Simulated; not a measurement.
# Neighbours in CsCl, shell by shell

CsCl, cubic, space group Pm3̄m (No. 221), with a = 4.206 Å. This is the relaxed structure, by PBE.

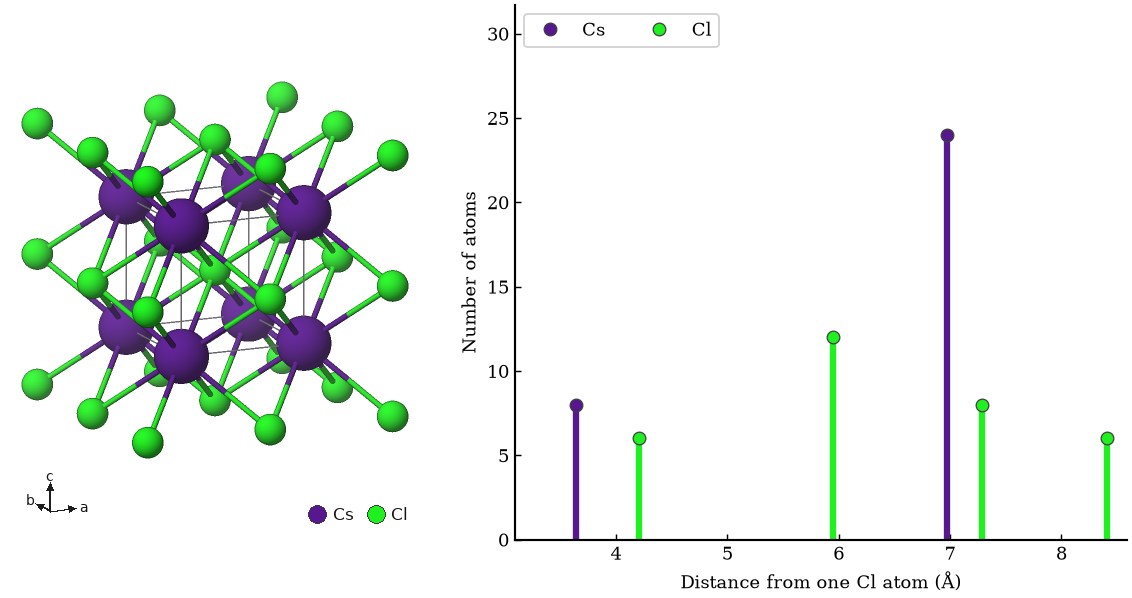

Counting outward from one Cl, the atoms come in shells: 8 Cs at 3.64 Å, 6 Cl at 4.21 Å, 12 Cl at 5.95 Å and 24 Cs at 6.97 Å. These are the distances at which a pair distribution function of the crystal peaks. The nearest other Cl atoms lie 4.21 Å away, 1.15 times as far as the first shell.

| distance (Å) | element | atoms |
| --- | --- | --- |
| 3.642 | Cs | 8 |
| 4.206 | Cl | 6 |
| 5.948 | Cl | 12 |
| 6.974 | Cs | 24 |
| 7.284 | Cl | 8 |
| 8.411 | Cl | 6 |

Run time: 1.7 s on 4 threads of Arm Neoverse V2, shared host (cell relaxation, PBE, CsCl, 2 atoms, k-mesh 6×6×6, cutoff 420 eV).
